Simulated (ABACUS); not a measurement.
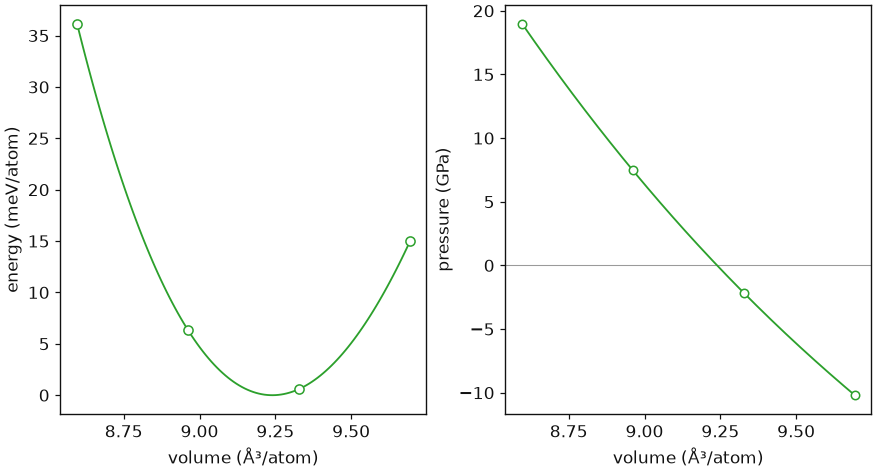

The plot gives the computed energy and pressure against volume for BN, space group R3m (No. 160).

Cell as given: a = 3.669 Å, b = 3.669 Å, c = 3.669 Å, α = 39.87°, β = 39.87°, γ = 39.87°; 2 atoms.

Method: DFT in plane waves or numerical atomic orbitals with pseudopotentials, no spin polarisation; energies at scaled volumes of the given cell, shape and fractions fixed, counted from the fit's minimum, third-order Birch-Murnaghan fit (ABACUS 3.10.1). Level: TPSS.

- k mesh: 8×8×8
- occupations: Fermi–Dirac
- smearing width: 0.05 eV
- potentials: SG15 ONCV 1.2 PBE
- wave cutoff: 1320 eV
- density cutoff: 5279 eV
- program settings: basis pw

**What equilibrium volume and bulk modulus follow from the curve?**

A third-order Birch–Murnaghan fit gives V0 = 9.24 Å³/atom, B0 = 232 GPa and B′ = 3.5.

**What does the pressure do across the range?**

It falls from 18.98 GPa at volume 8.5960 Å³/atom to −10.20 GPa at 9.6933 Å³/atom, and changes sign near 9.25 Å³/atom.

Keep in mind: shape and atomic fractions are frozen while scaling, which makes layered, chain and framework solids too stiff.

Run times: 5 timed runs behind this (TPSS equation of state; inputs of 2 atoms) took 34 s to 2.3 min of wall time each (median 34 s), on 4 MPI ranks of Intel Xeon Platinum 8488C (Sapphire Rapids). Launch command: `OMP_NUM_THREADS=1 mpirun -np 4 abacus > log`. The hosts were shared with other jobs.
